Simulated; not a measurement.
# Counting the atoms in a cell of GaAs

GaAs in the cubic space group F4̄3m; a = 5.677 Å. The picture shows the structure after relaxing cell and atoms with PBE with D3(BJ) dispersion.

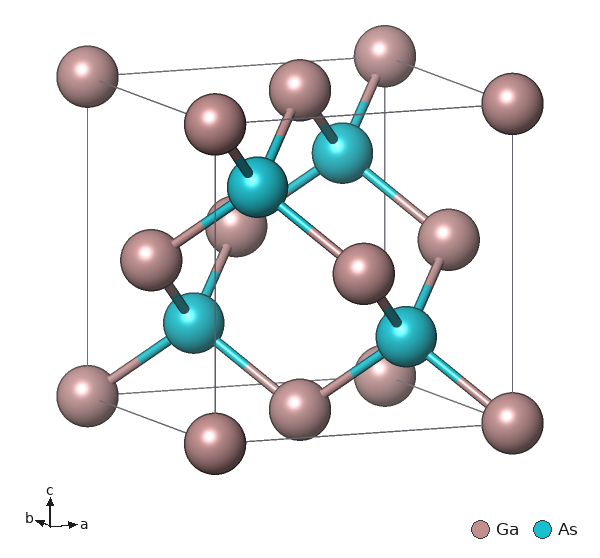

An atom on a face belongs half to this cell, one on an edge a quarter and one at a corner an eighth, since the neighbouring cells share it. That gives:

| element | place | drawn | share of each | atoms |
| --- | --- | --- | --- | --- |
| Ga | at a corner | 8 | 1/8 | 1 |
| Ga | on a face | 6 | 1/2 | 3 |
| As | inside | 4 | 1 | 4 |

So the cell holds 4 Ga and 4 As, which is four formula units of GaAs.

Its volume is 182.92 Å³ and the atoms in it weigh 578.58 u, so the density is 578.58 × 1.6605 / 182.92 = 5.25 g/cm³.

Cost of the run (cell relaxation, PBE+D3(BJ), GaAs, 2 atoms, k-mesh 20×20×20, cutoff 420 eV): 27 s of wall time on 4 threads of Arm Neoverse V2, shared host.
